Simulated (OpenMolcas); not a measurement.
# Multiconfigurational calculation, with input and output: Ni³⁺

- system: Ni³⁺, among 3 point charges of −3 e at 1.72 Å, trigonal planar (D3h), whose field is part of the energies.
- method: state-averaged CASSCF, active space 7 electrons in the shell 3d, basis ANO-RCC-VDZP, DKH2 scalar Hamiltonian, spin-orbit coupling by RASSI with atomic mean-field integrals (OpenMolcas)

## Input
```
&GATEWAY
Coord
1

Ni 0.0 0.0 0.0
Basis=ANO-RCC-VDZP
Group=NoSym
NoMove
AngMom=0.0 0.0 0.0
AMFI
XField
3 Angstrom 0
1.720000 0.000000 0.000000 -3.000000
-0.860000 1.489564 0.000000 -3.000000
-0.860000 -1.489564 0.000000 -3.000000
&SEWARD
&RASSCF
FileOrb=start.orb
Symmetry=1
Spin=4
nActEl=7 0 0
Inactive=9
Ras2=5
CIRoot=10 10 1
SDav=10
CIMx=300
Iter=120 100
PrWF=0.3
OrbListing=Nothing
MaxOrb=0
>>> COPY $Project.JobIph JOB001
&RASSCF
FileOrb=start.orb
Symmetry=1
Spin=2
nActEl=7 0 0
Inactive=9
Ras2=5
CIRoot=40 40 1
SDav=40
CIMx=300
Iter=120 100
PrWF=0.3
OrbListing=Nothing
MaxOrb=0
>>> COPY $Project.JobIph JOB002
&RASSI
NrOfJobIphs=2 10 40
1 2 3 4 5 6 7 8 9 10
1 2 3 4 5 6 7 8 9 10 11 12 13 14 15 16 17 18 19 20 21 22 23 24 25 26 27
28 29 30 31 32 33 34 35 36 37 38 39 40
IphNames
JOB001
JOB002
EJob
SpinOrbit
DIPRint=1.0
SOCoupling=1000.0
Subsets=2
Property=9
'ANGMOM' 1 'ANGMOM' 2 'ANGMOM' 3 'MLTPL  1' 1 'MLTPL  1' 2 'MLTPL  1' 3
'AMFI' 1 'AMFI' 2 'AMFI' 3
SOProperty=3
'ANGMOM' 1 'ANGMOM' 2 'ANGMOM' 3
```

The file start.orb holds starting orbitals from an earlier step. A driver script formed the levels outside the program, from RASSI's spin-orbit matrix and the active-space energies, averaged over the components of each term or state.

Hardware: 1 CPU thread, shared host.

Launched with:
```bash
OMP_NUM_THREADS=1 MOLCAS_MEM=1689 MOLCAS_PROJECT=a pymolcas a.inp > a.log  # once for each step of the input, in one work folder
```

## The program's output (extracts)
```
--- SEWARD ---
Basis set label: NI.ANO-RCC...5S4P2D1F.

      Electronic valence basis set:
      ------------------
      Associated Effective Charge  28.000000 au
      Associated Actual Charge     28.000000 au
      Nuclear Model: Point charge

      Shell  nPrim  nBasis  Cartesian Spherical Contaminant
         s      21       5        X
         p      15       4        X
         d      10       2                 X
         f       6       1                 X
                  Relativistic Douglas-Kroll-Hess integrals:
                    - DKH order of Hamiltonian: 2
                    - DKH order of Properties : 0
                  Atomic mean-field integrals
--- RASSCF ---
Wave function specifications:
      -----------------------------

      Number of closed shell electrons          18
      Number of electrons in active shells       7
      Max number of holes in RAS1 space          0
      Max nr of electrons in RAS3 space          0
      Number of inactive orbitals                9
      Number of active orbitals                  5
      Number of secondary orbitals              20
      Spin quantum number                      1.5
      State symmetry                             1
Orbital specifications:
      -----------------------

      Symmetry species                           1
                                                 a
      Frozen orbitals                            0
      Inactive orbitals                          9
      Active orbitals                            5
      RAS1 orbitals                              0
      RAS2 orbitals                              5
      RAS3 orbitals                              0
      Secondary orbitals                        20
      Deleted orbitals                           0
      Number of basis functions                 34
      Number of CSFs                            10
      Number of root(s) required                10
      Iter CI   SX   CI       RASSCF       Energy    max ROT     max BLB   max BLB  Level Ln srch  Step   QN
          iter iter root      energy       change     param      element    value   shift minimum  type update
 Nr of preliminary CI iterations:   1
      Total energies have been shifted. Add                -1000.00 au
        1   1    8    0  -524.85477676    0.00E+00  -1.71E-01*  14  27 1  6.93E-01*  0.00   0.00    SX    NO
        2   1    9    0  -525.17899930   -3.24E-01* -7.91E-02    9  22 1  4.32E-01*  0.39   0.00    SX    NO
        3   1    8    0  -525.24691474   -6.79E-02* -4.74E-02    7  20 1 -1.89E-01*  0.08   0.00    SX    NO
        4   1    9    0  -525.25955544   -1.26E-02* -3.55E-02    9  22 1  1.36E-01*  0.26   0.00    SX    NO
        5   1    8    0  -525.26714289   -7.59E-03* -1.29E-02    7  20 1 -9.40E-02*  0.13   0.60    QN   YES
        6   1    7    0  -525.27305136   -5.91E-03*  1.89E-03    8  21 1 -3.97E-03*  0.18   1.02    QN   YES
        7   1    6    0  -525.27306859   -1.72E-05*  9.59E-04   12  15 1 -8.80E-04*  0.18   1.35    QN   YES
        8   1    6    0  -525.27307049   -1.90E-06*  6.43E-05   12  25 1 -1.72E-04*  0.18   1.06    QN   YES
        9   1    5    0  -525.27307051   -2.47E-08*  9.59E-06    9  22 1  3.11E-05   0.18   1.15    QN   YES
       10   1    4    0  -525.27307051   -8.71E-10  -1.20E-06   14  20 1  2.61E-06   0.18   1.08    QN   YES
      Convergence after 10 iterations
       11   1    4    0  -525.27307051   -1.80E-11  -1.20E-06    9  22 1 -6.25E-07   0.18   1.08    QN   YES
      Natural orbitals and occupation numbers for root  1
      sym 1:   1.098372   1.098372   1.901628   1.901628   1.000000
      Natural orbitals and occupation numbers for root  2
      sym 1:   1.098372   1.098372   1.901628   1.901628   1.000000
      Natural orbitals and occupation numbers for root  3
      sym 1:   1.036146   1.963854   1.000000   1.963854   1.036146
::    RASSCF root number  1 Total energy:  -1525.33433091
::    RASSCF root number  2 Total energy:  -1525.33433091
::    RASSCF root number  3 Total energy:  -1525.33387262
::    RASSCF root number  4 Total energy:  -1525.30172674
::    RASSCF root number  5 Total energy:  -1525.30172674
::    RASSCF root number  6 Total energy:  -1525.27983785
::    RASSCF root number  7 Total energy:  -1525.27982612
::    RASSCF root number  8 Total energy:  -1525.21860703
::    RASSCF root number  9 Total energy:  -1525.21860703
::    RASSCF root number 10 Total energy:  -1525.12783919
--- RASSCF ---
Wave function specifications:
      -----------------------------

      Number of closed shell electrons          18
      Number of electrons in active shells       7
      Max number of holes in RAS1 space          0
      Max nr of electrons in RAS3 space          0
      Number of inactive orbitals                9
      Number of active orbitals                  5
      Number of secondary orbitals              20
      Spin quantum number                      0.5
      State symmetry                             1
Orbital specifications:
      -----------------------

      Symmetry species                           1
                                                 a
      Frozen orbitals                            0
      Inactive orbitals                          9
      Active orbitals                            5
      RAS1 orbitals                              0
      RAS2 orbitals                              5
      RAS3 orbitals                              0
      Secondary orbitals                        20
      Deleted orbitals                           0
      Number of basis functions                 34
      Number of CSFs                            40
      Number of root(s) required                40
      Iter CI   SX   CI       RASSCF       Energy    max ROT     max BLB   max BLB  Level Ln srch  Step   QN
          iter iter root      energy       change     param      element    value   shift minimum  type update
 Nr of preliminary CI iterations:   1
      Total energies have been shifted. Add                -1000.00 au
        1   1    8    0  -525.13516710    0.00E+00   5.90E-03   10  23 1 -1.87E-02*  0.17   0.00    SX    NO
        2   1    8    0  -525.13545292   -2.86E-04* -2.61E-03    9  20 1 -1.66E-02*  0.15   0.00    SX    NO
        3   1    8    0  -525.13551639   -6.35E-05* -2.29E-03    9  20 1  9.38E-03*  0.16   0.00    SX    NO
        4   1    8    0  -525.13554923   -3.28E-05* -1.63E-03    9  20 1 -7.52E-03*  0.15   0.00    SX    NO
        5   1    8    0  -525.13556679   -1.76E-05* -6.96E-04    9  20 1  5.49E-03*  0.16   0.57    LS   YES
        6   1    6    0  -525.13558884   -2.21E-05* -2.08E-05    9  20 1 -4.84E-05   0.16   1.00    QN   YES
        7   1    5    0  -525.13558885   -6.27E-09  -8.72E-06    8  21 1 -1.43E-05   0.16   1.33    QN   YES
      Convergence after  7 iterations
        8   1    5    0  -525.13558885   -5.12E-10  -8.72E-06    7  22 1  1.45E-06   0.16   1.33    QN   YES
      Natural orbitals and occupation numbers for root  1
      sym 1:   1.001122   1.499998   1.999999   1.500000   0.998882
      Natural orbitals and occupation numbers for root  2
      sym 1:   0.998882   1.500000   1.999999   1.499998   1.001121
      Natural orbitals and occupation numbers for root  3
      sym 1:   1.057894   1.877632   1.123700   1.884889   1.055885
::    RASSCF root number  1 Total energy:  -1525.23822625
::    RASSCF root number  2 Total energy:  -1525.23822625
::    RASSCF root number  3 Total energy:  -1525.23294584
::    RASSCF root number  4 Total energy:  -1525.23294584
::    RASSCF root number  5 Total energy:  -1525.23129711
::    RASSCF root number  6 Total energy:  -1525.23109759
::    RASSCF root number  7 Total energy:  -1525.23061192
::    RASSCF root number  8 Total energy:  -1525.23061191
::    RASSCF root number  9 Total energy:  -1525.22133722
::    RASSCF root number 10 Total energy:  -1525.22133721
::    RASSCF root number 11 Total energy:  -1525.20941485
::    RASSCF root number 12 Total energy:  -1525.20894085
::    RASSCF root number 13 Total energy:  -1525.20894085
::    RASSCF root number 14 Total energy:  -1525.19695236
::    RASSCF root number 15 Total energy:  -1525.18831971
::    RASSCF root number 16 Total energy:  -1525.18831971
::    RASSCF root number 17 Total energy:  -1525.17580714
::    RASSCF root number 18 Total energy:  -1525.17580714
::    RASSCF root number 19 Total energy:  -1525.17528469
::    RASSCF root number 20 Total energy:  -1525.16430224
::    RASSCF root number 21 Total energy:  -1525.16418035
::    RASSCF root number 22 Total energy:  -1525.15480002
::    RASSCF root number 23 Total energy:  -1525.15289470
::    RASSCF root number 24 Total energy:  -1525.15289470
::    RASSCF root number 25 Total energy:  -1525.14495603
::    RASSCF root number 26 Total energy:  -1525.14495603
::    RASSCF root number 27 Total energy:  -1525.13500451
::    RASSCF root number 28 Total energy:  -1525.13500450
::    RASSCF root number 29 Total energy:  -1525.08525996
::    RASSCF root number 30 Total energy:  -1525.08496699
--- RASSI ---
SPIN-FREE ENERGIES:
  (Shifted by EMIN (a.u.) =      -1525.3343309065)

 SF State       Relative EMIN(au)   Rel lowest level(eV)    D:o, cm**(-1)      L_eff

     1             0.0000000000        0.0000000000              0.0000         2.7
     2             0.0000000008        0.0000000216              0.0002         2.7
     3             0.0004582835        0.0124705288            100.5816         2.9
     4             0.0326041618        0.8872044393           7155.7864         3.0
     5             0.0326041664        0.8872045648           7155.7874         3.0
     6             0.0544930579        1.4828316452          11959.8438         3.0
     7             0.0545047845        1.4831507445          11962.4175         3.0
    11             0.0961046574        2.6151409530          21092.5343         5.0
    12             0.0961046574        2.6151409530          21092.5343         5.0
    13             0.1013850679        2.7588282416          22251.4504         4.3
    14             0.1013850679        2.7588282416          22251.4504         4.3
    15             0.1030337993        2.8036925081          22613.3051         4.1
    16             0.1032333207        2.8091217640          22657.0950         4.1
    17             0.1037189907        2.8223375164          22763.6872         3.8
    18             0.1037189949        2.8223376313          22763.6882         3.8
    19             0.1129936914        3.0747149794          24799.2488         2.1
    20             0.1129936921        3.0747149993          24799.2489         2.1
     8             0.1157238746        3.1490070500          25398.4547         1.5
     9             0.1157238783        3.1490071497          25398.4555         1.5
    21             0.1249160572        3.3991390804          27415.9056         3.5
    22             0.1253900601        3.4120373575          27519.9372         3.8
    23             0.1253900613        3.4120373882          27519.9375         3.8
    24             0.1373785464        3.7382606869          30151.1058         1.6
    25             0.1460112000        3.9731671605          32045.7543         4.7
    26             0.1460112000        3.9731671605          32045.7543         4.7
    27             0.1585237674        4.3136514644          34791.9454         3.0
    28             0.1585237680        4.3136514812          34791.9456         3.0
    29             0.1590462153        4.3278679943          34906.6095         2.6
    30             0.1700286704        4.6267158244          37316.9798         4.7
    31             0.1701505581        4.6300325563          37343.7310         4.7
    32             0.1795308897        4.8852843826          39402.4758         4.4
    33             0.1814362049        4.9371306497          39820.6442         4.3
    34             0.1814362083        4.9371307442          39820.6449         4.3
    35             0.1893748717        5.1531527791          41562.9802         4.4
    36             0.1893748740        5.1531528417          41562.9807         4.4
    37             0.1993263996        5.4239476488          43747.0881         2.0
    38             0.1993264021        5.4239477175          43747.0886         2.0
    10             0.2064917187        5.6189259139          45319.6938         1.2
    39             0.2490709513        6.7775658594          54664.7552         3.2
    40             0.2493639131        6.7855377562          54729.0529         3.2
Eigenvalues of complex Hamiltonian:
   -----------------------------------
  (Shifted by EMIN (a.u.) =      -1525.3343309065)

 SO State       Relative EMIN(au)   Rel lowest level(eV)    D:o, cm**(-1)     J-value

     1            -0.0044361219        0.0000000000              0.0000         4.2
     2            -0.0044361219        0.0000000000              0.0000         4.2
     3            -0.0037066569        0.0198497531            160.0991         3.8
     4            -0.0037066569        0.0198497531            160.0991         3.8
     5            -0.0021952929        0.0609760625            491.8051         2.9
     6            -0.0021952929        0.0609760625            491.8051         2.9
     7             0.0009590406        0.1468098491           1184.1013         3.0
     8             0.0009590406        0.1468098491           1184.1013         3.0
     9             0.0027426951        0.1953455623           1575.5682         2.3
    10             0.0027426951        0.1953455623           1575.5682         2.3
    11             0.0052737237        0.2642183586           2131.0648         1.8
    12             0.0052737237        0.2642183586           2131.0648         1.8
    13             0.0283856765        0.8931266321           7203.5521         2.7
    14             0.0283856765        0.8931266321           7203.5521         2.7
    15             0.0310637885        0.9660017735           7791.3297         2.9
    16             0.0310637885        0.9660017735           7791.3297         2.9
    17             0.0336665794        1.0368273219           8362.5763         2.9
    18             0.0336665794        1.0368273219           8362.5763         2.9
    19             0.0362185551        1.1062701185           8922.6702         2.5
    20             0.0362185551        1.1062701185           8922.6702         2.5
    21             0.0485944383        1.4430350550          11638.8626         1.7
    22             0.0485944383        1.4430350550          11638.8626         1.7
    23             0.0527025549        1.5548226030          12540.4900         1.9
    24             0.0527025549        1.5548226030          12540.4900         1.9
    25             0.0564188470        1.6559480628          13356.1219         1.9
    26             0.0564188470        1.6559480628          13356.1219         1.9
    27             0.0598021554        1.7480125739          14098.6722         1.5
    28             0.0598021554        1.7480125739          14098.6722         1.5
    29             0.0941735916        2.6833070005          21642.3305         2.2
    30             0.0941735916        2.6833070005          21642.3305         2.2
    31             0.0943911100        2.6892259775          21690.0703         1.9
    32             0.0943911100        2.6892259775          21690.0703         1.9
    33             0.0988568945        2.8107461654          22670.1967         3.0
    34             0.0988568945        2.8107461654          22670.1967         3.0
    35             0.1002015515        2.8473361455          22965.3148         3.5
    36             0.1002015515        2.8473361455          22965.3148         3.5
    37             0.1007839528        2.8631840922          23093.1371         3.4
    38             0.1007839528        2.8631840922          23093.1371         3.4
    39             0.1049506034        2.9765644320          24007.6112         1.8
    40             0.1049506034        2.9765644320          24007.6112         1.8
    41             0.1071347601        3.0359983621          24486.9782         2.2
Weights of the five most important spin-orbit-free states for each spin-orbit state.

 SO State  Total energy (au)           Spin-free states, spin, and weights
 -------------------------------------------------------------------------------------------------------
    1        -0.004436       3 1.5  0.5178    1 1.5  0.2392    2 1.5  0.2392   21 0.5  0.0011    4 1.5  0.0008
    2        -0.004436       3 1.5  0.5178    1 1.5  0.2392    2 1.5  0.2392   21 0.5  0.0011    4 1.5  0.0008
    3        -0.003707       3 1.5  0.3790    2 1.5  0.3069    1 1.5  0.3069    4 1.5  0.0025    5 1.5  0.0025
    4        -0.003707       3 1.5  0.3790    2 1.5  0.3069    1 1.5  0.3069    4 1.5  0.0025    5 1.5  0.0025
    5        -0.002195       1 1.5  0.4952    2 1.5  0.4952    4 1.5  0.0040    5 1.5  0.0040   17 0.5  0.0007
    6        -0.002195       1 1.5  0.4952    2 1.5  0.4952    4 1.5  0.0040    5 1.5  0.0040   17 0.5  0.0007
    7         0.000959       2 1.5  0.4850    1 1.5  0.4850    3 1.5  0.0258    4 1.5  0.0014    5 1.5  0.0014
    8         0.000959       2 1.5  0.4850    1 1.5  0.4850    3 1.5  0.0258    4 1.5  0.0014    5 1.5  0.0014
    9         0.002743       3 1.5  0.6196    2 1.5  0.1870    1 1.5  0.1870    4 1.5  0.0020    5 1.5  0.0020
   10         0.002743       3 1.5  0.6196    2 1.5  0.1870    1 1.5  0.1870    4 1.5  0.0020    5 1.5  0.0020
   11         0.005274       3 1.5  0.4537    2 1.5  0.2711    1 1.5  0.2711   29 0.5  0.0009    4 1.5  0.0008
   12         0.005274       3 1.5  0.4537    2 1.5  0.2711    1 1.5  0.2711   29 0.5  0.0009    4 1.5  0.0008
```

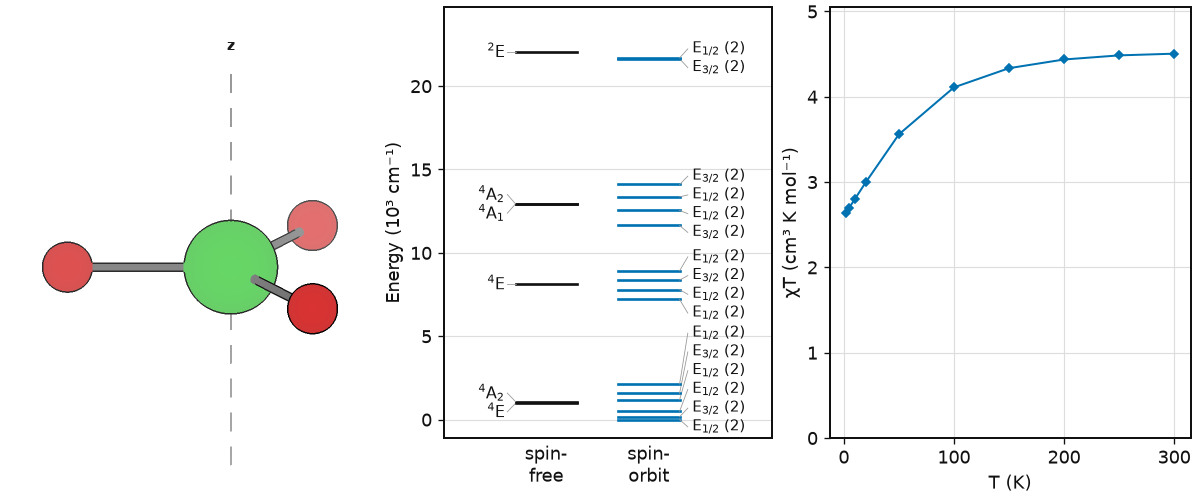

Figure 1. Ni³⁺ (3d⁷) among 3 point charges of −3 e at 1.72 Å, arranged as: trigonal planar (D3h), with its levels and susceptibility. Labels give the representation in O, Td, D4 or D3 as the site allows (double group for half-integer spin) where it could be assigned and, in brackets, the degeneracy; spin-free states, where drawn, share the zero of the spin-orbit levels. Powder susceptibility by Van Vleck's formula. The ground level is E₁/₂, a Kramers doublet, 100 % from states of spin multiplicity 4. Its principal g values are 1.59, 6.35 and 6.35, easy-plane. The next level lies at 160 cm⁻¹ (E₃/₂). The lowest spin-free state is ⁴E; of the same spin there follow at 101 cm⁻¹ (⁴A₂), 7,160 cm⁻¹ (⁴E) and 12,000 cm⁻¹ (⁴A₁) above it. χT is 2.64 cm³ K mol⁻¹ at 2 K and 4.50 at 300 K, an effective moment of 6.00 μB.

## Key numbers

| quantity | value |
| --- | --- |
| outcome | converged |
| energy of the lowest spin-free term | −1525.33433 hartree |
| energy of the lowest spin-orbit level | −1525.33877 hartree |
| largest spread among components of a term | 0.0 cm⁻¹ |
| wall time | 8.6 s |

## Notes

Without dynamic correlation the splittings between terms come out too large, often by 20 to 50 %. Caveats: point charges lack covalency, field too small at true ligand charges; small active space favours high spin, ground spin may be wrong.
